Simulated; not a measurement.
# MgHBr (singlet): PBE, r2SCAN, PBE0, B3LYP, wB97M-V, B2PLYP, RPA-PBE over displaced geometries, cc-pVTZ

How well do these functionals follow the top wave-function level for MgHBr (singlet) over displaced geometries?

Method: cc-pVTZ, all electrons in the functionals, frozen cores in the correlation of double hybrids and RPA; program: unnamed code, Gaussian basis.

To be run: PBE, r2SCAN, PBE0, B3LYP, wB97M-V, B2PLYP, RPA-PBE, at charge 0, singlet; displaced geometry v1; displaced geometry v2.

11 further runs of the same task are left out: 3 for a known fault of the program, 1 that didn't finish, 7 set aside as unsound or not needed.

## (1) What is computed

The geometry is a PBE0/def2-TZVP stationary point (not a proven minimum). No spin-orbit coupling is included. The filled d shell of Br may be among the frozen orbitals whatever the setting's name suggests; the logs give the count.

3 atoms, charge 0, spin multiplicity 1.

Atoms are counted from 1 here; the program's logs count them from 0.

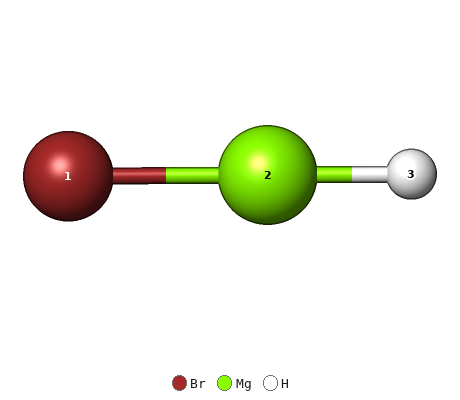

The geometry (bromine red, magnesium green, hydrogen white); atoms are numbered from 1 in the order of the file.

No dispersion term is added; wB97M-V holds VV10 nonlocal correlation. B3LYP takes the VWN-RPA correlation.

The geometry shown and the zero of energy belong to the point charge 0, singlet. The yardstick, RCCSDT(Q), and other wave-function levels (R restricted, U unrestricted, valence and pair active spaces) come from earlier runs.

## (2) PBE, charge 0, singlet

File in.yaml:

```yaml
crystal:
  periodic: [false, false, false]
  atoms:
    - {symbol: Br, position_ang: [0.000000, 0.000000, 2.122500]}
    - {symbol: Mg, position_ang: [0.000000, 0.000000, -0.217600]}
    - {symbol: H, position_ang: [0.000000, 0.000000, -1.904900]}
basis:
  gaussian: {orbitals: cc-pVTZ}
hamiltonian: {xc: {name: PBE}}
output: {orbitals: {seedname: orbitals}}
```

Started as:

```console
> dft run in.yaml --threads 1 --pin off --events-out ev --progress --plain --max-ram 2393MiB
```

Log:

```text
Functional definition: PBE
  name "PBE"
  cite "Perdew, Burke & Ernzerhof, Phys. Rev. Lett. 77, 3865 (1996) doi:10.1103/PhysRevLett.77.3865"
  parent pbe
  parameter kappa = 0.804
  parameter beta = 0.06672455060314922
  exchange = pbe_x(kappa = kappa, mu = beta*pi^2/3)
  correlation = pbe_c(beta = beta)
708 factors; their error is unknown
mean field evaluation 1: about -75494.4797 eV, gradient 1.9e1 eV
mean field evaluation 2: about -75493.8474 eV, gradient 2.4e1 eV
mean field evaluation 4: about -75496.0300 eV, gradient 9.9e-1 eV
mean field evaluation 8: about -75496.0172 eV, gradient 2.0e-2 eV
mean field -75496.01716730 eV, -2774.4274578598 hartree, gradient 2.0e-5 eV, S^2 0.000000; 0 other end points of the search recorded, 0 dependent functions left out
reference -75496.01721239 eV, -2774.4274595169 hartree; 24, 24 occupied and 67, 67 virtual orbitals, 708 factors
Total energy: -75496.01721239 eV, -2774.4274595169 hartree
```

Wall time 2.8 s (1 thread of Intel Xeon at 2.50GHz, shared host).

## (3) PBE, displaced geometry v1

File in.yaml:

```yaml
crystal:
  periodic: [false, false, false]
  atoms:
    - {symbol: Br, position_ang: [-0.015433, -0.009008, 2.144140]}
    - {symbol: Mg, position_ang: [-0.016266, -0.025151, -0.207113]}
    - {symbol: H, position_ang: [0.031698, 0.034159, -1.937027]}
basis:
  gaussian: {orbitals: cc-pVTZ}
hamiltonian: {xc: {name: PBE}}
output: {orbitals: {seedname: orbitals}}
```

The command is unchanged.

Log:

```text
Functional definition: PBE
  name "PBE"
  cite "Perdew, Burke & Ernzerhof, Phys. Rev. Lett. 77, 3865 (1996) doi:10.1103/PhysRevLett.77.3865"
  parent pbe
  parameter kappa = 0.804
  parameter beta = 0.06672455060314922
  exchange = pbe_x(kappa = kappa, mu = beta*pi^2/3)
  correlation = pbe_c(beta = beta)
708 factors; their error is unknown
mean field evaluation 1: about -75494.4492 eV, gradient 1.9e1 eV
mean field evaluation 2: about -75493.6836 eV, gradient 2.5e1 eV
mean field evaluation 4: about -75496.0246 eV, gradient 1.0e0 eV
mean field evaluation 8: about -75496.0123 eV, gradient 2.0e-2 eV
mean field -75496.01225903 eV, -2774.4272774845 hartree, gradient 1.6e-5 eV, S^2 0.000000; 0 other end points of the search recorded, 0 dependent functions left out
reference -75496.01230408 eV, -2774.4272791398 hartree; 24, 24 occupied and 67, 67 virtual orbitals, 708 factors
Total energy: -75496.01230408 eV, -2774.4272791398 hartree
```

Run time: 2.9 s. Hardware: 1 thread of Intel Xeon at 2.50GHz, shared host.

From charge 0, singlet: +4.9 meV.

## (4) PBE, displaced geometry v2

File in.yaml:

```yaml
crystal:
  periodic: [false, false, false]
  atoms:
    - {symbol: Br, position_ang: [0.084376, 0.005225, 2.117498]}
    - {symbol: Mg, position_ang: [-0.080498, 0.013599, -0.211009]}
    - {symbol: H, position_ang: [-0.003878, -0.018825, -1.906489]}
basis:
  gaussian: {orbitals: cc-pVTZ}
hamiltonian: {xc: {name: PBE}}
output: {orbitals: {seedname: orbitals}}
```

The command is unchanged.

Log:

```text
Functional definition: PBE
  name "PBE"
  cite "Perdew, Burke & Ernzerhof, Phys. Rev. Lett. 77, 3865 (1996) doi:10.1103/PhysRevLett.77.3865"
  parent pbe
  parameter kappa = 0.804
  parameter beta = 0.06672455060314922
  exchange = pbe_x(kappa = kappa, mu = beta*pi^2/3)
  correlation = pbe_c(beta = beta)
708 factors; their error is unknown
mean field evaluation 1: about -75494.4717 eV, gradient 1.9e1 eV
mean field evaluation 2: about -75493.8250 eV, gradient 2.4e1 eV
mean field evaluation 4: about -75496.0234 eV, gradient 1.0e0 eV
mean field evaluation 8: about -75496.0109 eV, gradient 2.0e-2 eV
mean field -75496.01086441 eV, -2774.4272262329 hartree, gradient 1.1e-5 eV, S^2 0.000000; 0 other end points of the search recorded, 0 dependent functions left out
reference -75496.01090947 eV, -2774.4272278889 hartree; 24, 24 occupied and 67, 67 virtual orbitals, 708 factors
Total energy: -75496.01090947 eV, -2774.4272278889 hartree
```

Wall time 2.8 s (1 thread of Intel Xeon at 2.50GHz, shared host).

From charge 0, singlet: +6.3 meV.

## (5) r2SCAN, charge 0, singlet

File in.yaml:

```yaml
crystal:
  periodic: [false, false, false]
  atoms:
    - {symbol: Br, position_ang: [0.000000, 0.000000, 2.122500]}
    - {symbol: Mg, position_ang: [0.000000, 0.000000, -0.217600]}
    - {symbol: H, position_ang: [0.000000, 0.000000, -1.904900]}
basis:
  gaussian: {orbitals: cc-pVTZ}
hamiltonian: {xc: {name: r2SCAN}}
```

The command is unchanged.

Log:

```text
Functional definition: r2SCAN
  name "r2SCAN"
  cite "Furness, Kaplan, Ning, Perdew & Sun, J. Phys. Chem. Lett. 11, 8208 (2020) doi:10.1021/acs.jpclett.0c02405"
  cite "Furness, Kaplan, Ning, Perdew & Sun, J. Phys. Chem. Lett. 11, 9248 (2020) doi:10.1021/acs.jpclett.0c03077"
  parent r2scan
  parameter k0 = 0.174
  parameter k1 = 0.065
  parameter a1 = 4.9479
  exchange = r2scan_x(k0 = k0, k1 = k1, a1 = a1)
  correlation = r2scan_c
708 factors; their error is unknown
mean field evaluation 1: about -75507.7799 eV, gradient 1.7e1 eV
mean field evaluation 2: about -75507.8336 eV, gradient 2.0e1 eV
mean field evaluation 4: about -75508.9703 eV, gradient 5.5e-1 eV
mean field evaluation 8: about -75508.9497 eV, gradient 7.6e-3 eV
mean field -75508.94967945 eV, -2774.9027189155 hartree, gradient 2.2e-5 eV, S^2 0.000000; 0 other end points of the search recorded, 0 dependent functions left out
reference -75508.94969294 eV, -2774.9027194113 hartree; 24, 24 occupied and 67, 67 virtual orbitals, 708 factors
Total energy: -75508.94969294 eV, -2774.9027194113 hartree
```

Run time: 5.5 s. Hardware: 1 thread of Intel Xeon at 2.50GHz, shared host.

## (6) r2SCAN, displaced geometry v1

File in.yaml:

```yaml
crystal:
  periodic: [false, false, false]
  atoms:
    - {symbol: Br, position_ang: [-0.015433, -0.009008, 2.144140]}
    - {symbol: Mg, position_ang: [-0.016266, -0.025151, -0.207113]}
    - {symbol: H, position_ang: [0.031698, 0.034159, -1.937027]}
basis:
  gaussian: {orbitals: cc-pVTZ}
hamiltonian: {xc: {name: r2SCAN}}
```

Same command.

Log:

```text
Functional definition: r2SCAN
  name "r2SCAN"
  cite "Furness, Kaplan, Ning, Perdew & Sun, J. Phys. Chem. Lett. 11, 8208 (2020) doi:10.1021/acs.jpclett.0c02405"
  cite "Furness, Kaplan, Ning, Perdew & Sun, J. Phys. Chem. Lett. 11, 9248 (2020) doi:10.1021/acs.jpclett.0c03077"
  parent r2scan
  parameter k0 = 0.174
  parameter k1 = 0.065
  parameter a1 = 4.9479
  exchange = r2scan_x(k0 = k0, k1 = k1, a1 = a1)
  correlation = r2scan_c
708 factors; their error is unknown
mean field evaluation 1: about -75507.7479 eV, gradient 1.7e1 eV
mean field evaluation 2: about -75507.7457 eV, gradient 2.0e1 eV
mean field evaluation 4: about -75508.9604 eV, gradient 5.8e-1 eV
mean field evaluation 8: about -75508.9400 eV, gradient 5.8e-3 eV
mean field -75508.93995148 eV, -2774.9023614193 hartree, gradient 2.4e-5 eV, S^2 0.000000; 0 other end points of the search recorded, 0 dependent functions left out
reference -75508.93996504 eV, -2774.9023619175 hartree; 24, 24 occupied and 67, 67 virtual orbitals, 708 factors
Total energy: -75508.93996504 eV, -2774.9023619175 hartree
```

Run time: 6 s. Hardware: 1 thread of Intel Xeon at 2.50GHz, shared host.

From charge 0, singlet: +9.7 meV.

## (7) r2SCAN, displaced geometry v2

File in.yaml:

```yaml
crystal:
  periodic: [false, false, false]
  atoms:
    - {symbol: Br, position_ang: [0.084376, 0.005225, 2.117498]}
    - {symbol: Mg, position_ang: [-0.080498, 0.013599, -0.211009]}
    - {symbol: H, position_ang: [-0.003878, -0.018825, -1.906489]}
basis:
  gaussian: {orbitals: cc-pVTZ}
hamiltonian: {xc: {name: r2SCAN}}
output: {forces: true}
```

The command is unchanged.

Log:

```text
Functional definition: r2SCAN
  name "r2SCAN"
  cite "Furness, Kaplan, Ning, Perdew & Sun, J. Phys. Chem. Lett. 11, 8208 (2020) doi:10.1021/acs.jpclett.0c02405"
  cite "Furness, Kaplan, Ning, Perdew & Sun, J. Phys. Chem. Lett. 11, 9248 (2020) doi:10.1021/acs.jpclett.0c03077"
  parent r2scan
  parameter k0 = 0.174
  parameter k1 = 0.065
  parameter a1 = 4.9479
  exchange = r2scan_x(k0 = k0, k1 = k1, a1 = a1)
  correlation = r2scan_c
708 factors; their error is unknown
mean field evaluation 1: about -75507.7728 eV, gradient 1.7e1 eV
mean field evaluation 2: about -75507.8264 eV, gradient 1.9e1 eV
mean field evaluation 4: about -75508.9635 eV, gradient 5.6e-1 eV
mean field evaluation 8: about -75508.9432 eV, gradient 8.2e-3 eV
mean field -75508.94322224 eV, -2774.9024816175 hartree, gradient 2.9e-5 eV, S^2 0.000000; 0 other end points of the search recorded, 0 dependent functions left out
the calculation of the forces begins
reference -75508.94323576 eV, -2774.9024821141 hartree; 24, 24 occupied and 67, 67 virtual orbitals, 708 factors
Total energy: -75508.94323576 eV, -2774.9024821141 hartree
Atom 0 at     0.084376     0.005225     2.117498 Å, force    -0.039305     0.008333     0.061762 eV/Å
Atom 1 at    -0.080498     0.013599    -0.211009 Å, force     0.102138    -0.021287    -0.124757 eV/Å
Atom 2 at    -0.003878    -0.018825    -1.906489 Å, force    -0.062833     0.012954     0.062995 eV/Å
Dipole moment:    -0.112357     0.018972    -0.295483 e Å
```

Run time: 6.5 s. Hardware: 1 thread of Intel Xeon at 2.50GHz, shared host.

From charge 0, singlet: +6.5 meV.

## (8) PBE0, charge 0, singlet

File in.yaml:

```yaml
crystal:
  periodic: [false, false, false]
  atoms:
    - {symbol: Br, position_ang: [0.000000, 0.000000, 2.122500]}
    - {symbol: Mg, position_ang: [0.000000, 0.000000, -0.217600]}
    - {symbol: H, position_ang: [0.000000, 0.000000, -1.904900]}
basis:
  gaussian: {orbitals: cc-pVTZ}
hamiltonian: {xc: {name: PBE0}}
output: {orbitals: {seedname: orbitals}}
```

The command is unchanged.

Log:

```text
Functional definition: PBE0
  name "PBE0"
  cite "Adamo & Barone, J. Chem. Phys. 110, 6158 (1999) doi:10.1063/1.478522"
  cite "Perdew, Burke & Ernzerhof, Phys. Rev. Lett. 77, 3865 (1996) doi:10.1103/PhysRevLett.77.3865"
  parent pbe
  parameter a = 0.25
  parameter kappa = 0.804
  parameter beta = 0.06672455060314922
  exchange = (1 - a)*pbe_x(kappa = kappa, mu = beta*pi^2/3) + a*exact_x
  correlation = pbe_c(beta = beta)
761 factors; their error is unknown
mean field evaluation 1: about -75497.9338 eV, gradient 1.5e1 eV
mean field evaluation 2: about -75498.1753 eV, gradient 1.5e1 eV
mean field evaluation 4: about -75498.7510 eV, gradient 1.7e-1 eV
mean field evaluation 8: about -75499.0609 eV, gradient 2.6e-1 eV
mean field evaluation 16: about -75499.0610 eV, gradient 7.4e-6 eV
mean field -75499.06095837 eV, -2774.5393151185 hartree, gradient 7.4e-6 eV, S^2 0.000000; 0 other end points of the search recorded, 0 dependent functions left out
reference -75499.06099155 eV, -2774.5393163380 hartree; 24, 24 occupied and 67, 67 virtual orbitals, 761 factors
Total energy: -75499.06099155 eV, -2774.5393163380 hartree
```

Run time: 4.3 s. Hardware: 1 thread of Intel Xeon at 2.50GHz, shared host.

## (9) PBE0, displaced geometry v1

File in.yaml:

```yaml
crystal:
  periodic: [false, false, false]
  atoms:
    - {symbol: Br, position_ang: [-0.015433, -0.009008, 2.144140]}
    - {symbol: Mg, position_ang: [-0.016266, -0.025151, -0.207113]}
    - {symbol: H, position_ang: [0.031698, 0.034159, -1.937027]}
basis:
  gaussian: {orbitals: cc-pVTZ}
hamiltonian: {xc: {name: PBE0}}
output: {orbitals: {seedname: orbitals}}
```

Launched as before.

Log:

```text
Functional definition: PBE0
  name "PBE0"
  cite "Adamo & Barone, J. Chem. Phys. 110, 6158 (1999) doi:10.1063/1.478522"
  cite "Perdew, Burke & Ernzerhof, Phys. Rev. Lett. 77, 3865 (1996) doi:10.1103/PhysRevLett.77.3865"
  parent pbe
  parameter a = 0.25
  parameter kappa = 0.804
  parameter beta = 0.06672455060314922
  exchange = (1 - a)*pbe_x(kappa = kappa, mu = beta*pi^2/3) + a*exact_x
  correlation = pbe_c(beta = beta)
761 factors; their error is unknown
mean field evaluation 1: about -75497.9063 eV, gradient 1.5e1 eV
mean field evaluation 2: about -75498.1344 eV, gradient 1.5e1 eV
mean field evaluation 4: about -75498.7397 eV, gradient 1.8e-1 eV
mean field evaluation 8: about -75499.0505 eV, gradient 2.5e-1 eV
mean field evaluation 16: about -75499.0505 eV, gradient 4.4e-5 eV
mean field -75499.05054012 eV, -2774.5389322550 hartree, gradient 4.4e-5 eV, S^2 0.000000; 0 other end points of the search recorded, 0 dependent functions left out
reference -75499.05057333 eV, -2774.5389334752 hartree; 24, 24 occupied and 67, 67 virtual orbitals, 761 factors
Total energy: -75499.05057333 eV, -2774.5389334752 hartree
```

Wall time 3.7 s (1 thread of Intel Xeon at 2.50GHz, shared host).

From charge 0, singlet: +10.4 meV.

## (10) PBE0, displaced geometry v2

File in.yaml:

```yaml
crystal:
  periodic: [false, false, false]
  atoms:
    - {symbol: Br, position_ang: [0.084376, 0.005225, 2.117498]}
    - {symbol: Mg, position_ang: [-0.080498, 0.013599, -0.211009]}
    - {symbol: H, position_ang: [-0.003878, -0.018825, -1.906489]}
basis:
  gaussian: {orbitals: cc-pVTZ}
hamiltonian: {xc: {name: PBE0}}
output: {forces: true, orbitals: {seedname: orbitals}}
```

Launched as before.

Log:

```text
Functional definition: PBE0
  name "PBE0"
  cite "Adamo & Barone, J. Chem. Phys. 110, 6158 (1999) doi:10.1063/1.478522"
  cite "Perdew, Burke & Ernzerhof, Phys. Rev. Lett. 77, 3865 (1996) doi:10.1103/PhysRevLett.77.3865"
  parent pbe
  parameter a = 0.25
  parameter kappa = 0.804
  parameter beta = 0.06672455060314922
  exchange = (1 - a)*pbe_x(kappa = kappa, mu = beta*pi^2/3) + a*exact_x
  correlation = pbe_c(beta = beta)
761 factors; their error is unknown
mean field evaluation 1: about -75497.9268 eV, gradient 1.5e1 eV
mean field evaluation 2: about -75498.1707 eV, gradient 1.5e1 eV
mean field evaluation 4: about -75498.7434 eV, gradient 1.7e-1 eV
mean field evaluation 8: about -75499.0543 eV, gradient 2.6e-1 eV
mean field evaluation 16: about -75499.0543 eV, gradient 4.5e-5 eV
mean field -75499.05434970 eV, -2774.5390722543 hartree, gradient 4.5e-5 eV, S^2 0.000000; 0 other end points of the search recorded, 0 dependent functions left out
the calculation of the forces begins
reference -75499.05438289 eV, -2774.5390734742 hartree; 24, 24 occupied and 67, 67 virtual orbitals, 761 factors
Total energy: -75499.05438289 eV, -2774.5390734742 hartree
Atom 0 at     0.084376     0.005225     2.117498 Å, force    -0.040467     0.008464     0.052341 eV/Å
Atom 1 at    -0.080498     0.013599    -0.211009 Å, force     0.104590    -0.021809    -0.128860 eV/Å
Atom 2 at    -0.003878    -0.018825    -1.906489 Å, force    -0.064123     0.013346     0.076519 eV/Å
Dipole moment:    -0.111754     0.018729    -0.307657 e Å
```

Run time: 4.9 s. Hardware: 1 thread of Intel Xeon at 2.50GHz, shared host.

From charge 0, singlet: +6.6 meV.

## (11) B3LYP, charge 0, singlet

File in.yaml:

```yaml
crystal:
  periodic: [false, false, false]
  atoms:
    - {symbol: Br, position_ang: [0.000000, 0.000000, 2.122500]}
    - {symbol: Mg, position_ang: [0.000000, 0.000000, -0.217600]}
    - {symbol: H, position_ang: [0.000000, 0.000000, -1.904900]}
basis:
  gaussian: {orbitals: cc-pVTZ}
hamiltonian: {xc: {name: B3LYP}}
```

Same command.

Log:

```text
Functional definition: B3LYP
  name "B3LYP"
  cite "Stephens, Devlin, Chabalowski & Frisch, J. Phys. Chem. 98, 11623 (1994) doi:10.1021/j100096a001"
  cite "Becke, Phys. Rev. A 38, 3098 (1988) doi:10.1103/PhysRevA.38.3098"
  cite "Lee, Yang & Parr, Phys. Rev. B 37, 785 (1988) doi:10.1103/PhysRevB.37.785"
  cite "Vosko, Wilk & Nusair, Can. J. Phys. 58, 1200 (1980) doi:10.1139/p80-159"
  parameter a0 = 0.2
  parameter ax = 0.72
  parameter ac = 0.81
  exchange = (1 - a0 - ax)*slater_x + ax*b88_x + a0*exact_x
  correlation = (1 - ac)*vwn_rpa_c + ac*lyp_c
738 factors; their error is unknown
mean field evaluation 1: about -75510.2605 eV, gradient 1.6e1 eV
mean field evaluation 2: about -75510.3711 eV, gradient 1.8e1 eV
mean field evaluation 4: about -75511.3176 eV, gradient 2.6e-1 eV
mean field evaluation 8: about -75511.5635 eV, gradient 2.1e-2 eV
mean field -75511.56348539 eV, -2774.9987745121 hartree, gradient 9.2e-6 eV, S^2 0.000000; 0 other end points of the search recorded, 0 dependent functions left out
reference -75511.56371317 eV, -2774.9987828830 hartree; 24, 24 occupied and 67, 67 virtual orbitals, 738 factors
Total energy: -75511.56371317 eV, -2774.9987828830 hartree
```

Run time: 4.4 s. Hardware: 1 thread of Intel Xeon at 2.50GHz, shared host.

## (12) B3LYP, displaced geometry v1

File in.yaml:

```yaml
crystal:
  periodic: [false, false, false]
  atoms:
    - {symbol: Br, position_ang: [-0.015433, -0.009008, 2.144140]}
    - {symbol: Mg, position_ang: [-0.016266, -0.025151, -0.207113]}
    - {symbol: H, position_ang: [0.031698, 0.034159, -1.937027]}
basis:
  gaussian: {orbitals: cc-pVTZ}
hamiltonian: {xc: {name: B3LYP}}
```

The command is unchanged.

Log:

```text
Functional definition: B3LYP
  name "B3LYP"
  cite "Stephens, Devlin, Chabalowski & Frisch, J. Phys. Chem. 98, 11623 (1994) doi:10.1021/j100096a001"
  cite "Becke, Phys. Rev. A 38, 3098 (1988) doi:10.1103/PhysRevA.38.3098"
  cite "Lee, Yang & Parr, Phys. Rev. B 37, 785 (1988) doi:10.1103/PhysRevB.37.785"
  cite "Vosko, Wilk & Nusair, Can. J. Phys. 58, 1200 (1980) doi:10.1139/p80-159"
  parameter a0 = 0.2
  parameter ax = 0.72
  parameter ac = 0.81
  exchange = (1 - a0 - ax)*slater_x + ax*b88_x + a0*exact_x
  correlation = (1 - ac)*vwn_rpa_c + ac*lyp_c
738 factors; their error is unknown
mean field evaluation 1: about -75510.2294 eV, gradient 1.6e1 eV
mean field evaluation 2: about -75510.3063 eV, gradient 1.8e1 eV
mean field evaluation 4: about -75511.3065 eV, gradient 2.8e-1 eV
mean field evaluation 8: about -75511.5517 eV, gradient 2.1e-2 eV
mean field -75511.55165955 eV, -2774.9983399203 hartree, gradient 1.6e-5 eV, S^2 0.000000; 0 other end points of the search recorded, 0 dependent functions left out
reference -75511.55188772 eV, -2774.9983483057 hartree; 24, 24 occupied and 67, 67 virtual orbitals, 738 factors
Total energy: -75511.55188772 eV, -2774.9983483057 hartree
```

Run time: 4.1 s. Hardware: 1 thread of Intel Xeon at 2.50GHz, shared host.

From charge 0, singlet: +11.8 meV.

## (13) B3LYP, displaced geometry v2

File in.yaml:

```yaml
crystal:
  periodic: [false, false, false]
  atoms:
    - {symbol: Br, position_ang: [0.084376, 0.005225, 2.117498]}
    - {symbol: Mg, position_ang: [-0.080498, 0.013599, -0.211009]}
    - {symbol: H, position_ang: [-0.003878, -0.018825, -1.906489]}
basis:
  gaussian: {orbitals: cc-pVTZ}
hamiltonian: {xc: {name: B3LYP}}
```

Same command.

Log:

```text
Functional definition: B3LYP
  name "B3LYP"
  cite "Stephens, Devlin, Chabalowski & Frisch, J. Phys. Chem. 98, 11623 (1994) doi:10.1021/j100096a001"
  cite "Becke, Phys. Rev. A 38, 3098 (1988) doi:10.1103/PhysRevA.38.3098"
  cite "Lee, Yang & Parr, Phys. Rev. B 37, 785 (1988) doi:10.1103/PhysRevB.37.785"
  cite "Vosko, Wilk & Nusair, Can. J. Phys. 58, 1200 (1980) doi:10.1139/p80-159"
  parameter a0 = 0.2
  parameter ax = 0.72
  parameter ac = 0.81
  exchange = (1 - a0 - ax)*slater_x + ax*b88_x + a0*exact_x
  correlation = (1 - ac)*vwn_rpa_c + ac*lyp_c
738 factors; their error is unknown
mean field evaluation 1: about -75510.2521 eV, gradient 1.6e1 eV
mean field evaluation 2: about -75510.3648 eV, gradient 1.8e1 eV
mean field evaluation 4: about -75511.3104 eV, gradient 2.6e-1 eV
mean field evaluation 8: about -75511.5558 eV, gradient 2.1e-2 eV
mean field -75511.55583068 eV, -2774.9984932066 hartree, gradient 4.9e-5 eV, S^2 0.000000; 0 other end points of the search recorded, 0 dependent functions left out
reference -75511.55605843 eV, -2774.9985015763 hartree; 24, 24 occupied and 67, 67 virtual orbitals, 738 factors
Total energy: -75511.55605843 eV, -2774.9985015763 hartree
```

Wall time 4.4 s (1 thread of Intel Xeon at 2.50GHz, shared host).

From charge 0, singlet: +7.7 meV.

[end of part 1 of 2]
